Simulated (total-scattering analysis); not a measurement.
# Neighbours and bond angles in liquid Li(I₀.₆₁,Cl₀.₃₉)

512 atoms of liquid Li(I₀.₆₁,Cl₀.₃₉) at 1100 K were simulated by classical molecular dynamics, Lennard-Jones and Coulomb ion parameters for SPC/E (Joung and Cheatham, J. Phys. Chem. B 112, 9020 (2008)), full charges. The density is 2.15 g/cm³. All curves are averages over 5.2 ps.

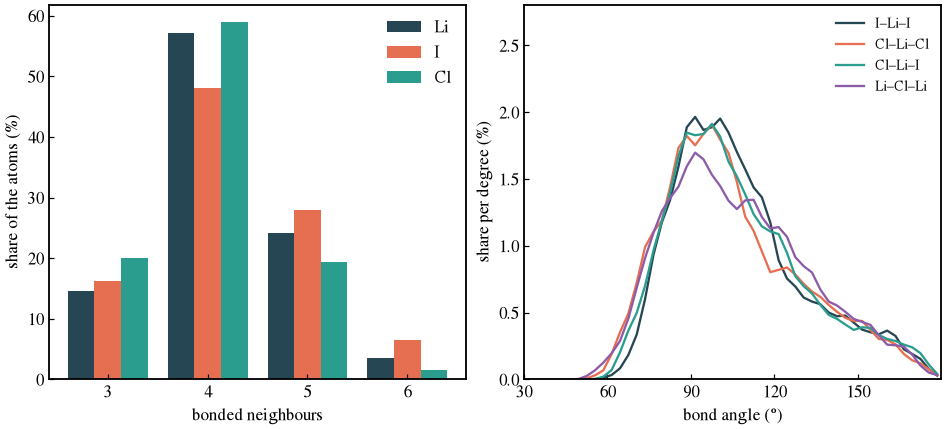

Two atoms count as bonded up to 3.84 Å for Li–Cl and 4.06 Å for Li–I, each the first minimum of its pair function. 57 % of the Li atoms have four neighbours (4.15 on average). 48 % of the I atoms have four neighbours (4.24 on average). 59 % of the Cl atoms have four neighbours (4.02 on average). The I–Li–I angle is most common between 86° and 110°. The Cl–Li–Cl angle is most common between 86° and 104°. The Cl–Li–I angle is most common between 86° and 104°.

Cost of the run (LAMMPS, dynamics of 58500 steps in all, Li256I155Cl101, 512 atoms): 98 s of wall time on 1 thread of Arm Neoverse V1, shared host.
